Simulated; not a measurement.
# KSb₄F₁₃ seen along its three axes

KSb₄F₁₃ (space group I4̄, No. 82), a = 9.467 Å and c = 6.332 Å. This is the relaxed structure, by PBEsol.

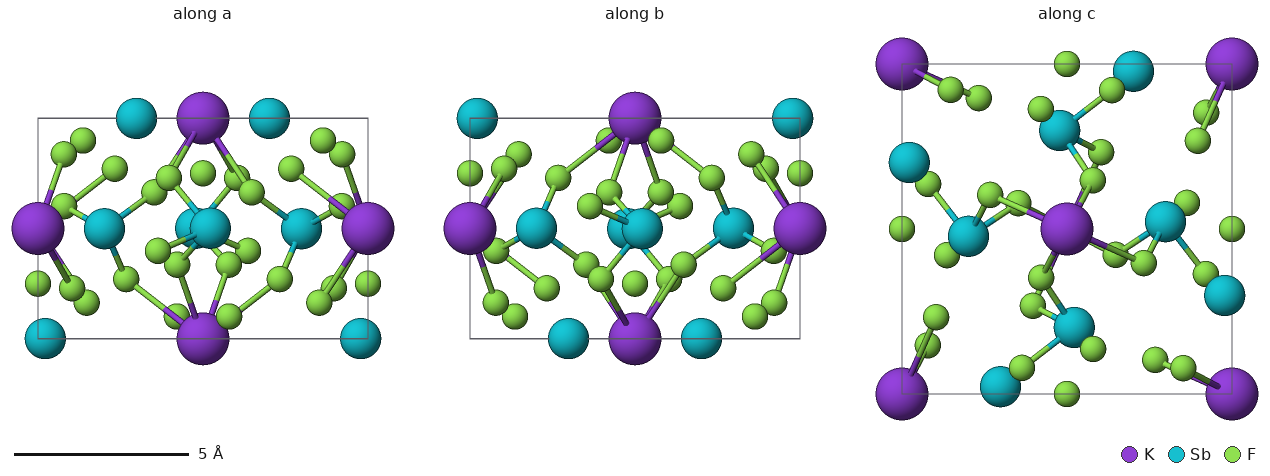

Down c the outline of the cell is a square, 9.47 Å on a side. The other two views show the cell's height c = 6.33 Å.

The run says nothing on whether this crystal structure is the stable one.

Run time: 3 min on 4 threads of Arm Neoverse V1, shared host (cell relaxation, PBEsol, KSb4F13, 18 atoms, k-mesh 5×5×5, cutoff 420 eV).
